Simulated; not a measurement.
# How the atoms of CdBr₂ vibrate

CdBr₂ (space group R3̄m, No. 166); a = 3.913 Å and c = 18.347 Å. The arrows show how the atoms move in two of the vibrations at the zone centre; half a period later all arrows turn round. Modes computed with LDA by linear response, at the computed lattice constants.

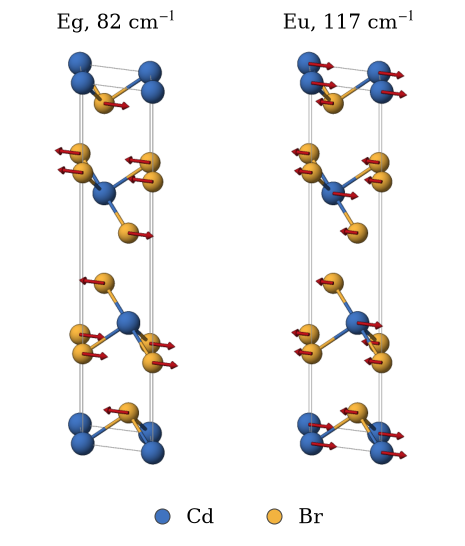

The Eg mode at 82 cm⁻¹ is twofold, so the motion can also point elsewhere; in it the Cd atom stays at rest and the Br atoms move. It absorbs no infrared light. The Eu mode at 117 cm⁻¹ is twofold, so the motion can also point elsewhere; in it Cd has 59 % of the kinetic energy. It absorbs infrared light. The electric field that a polar vibration sets up near the zone centre splits off a longitudinal mode at a higher frequency, which isn't drawn here.

Measured cost: 2.2 min on 4 threads of Arm Neoverse V1, shared host (DFPT phonons, LDA, CdBr2, 3 atoms, k-mesh 9×9×9, cutoff 420 eV).
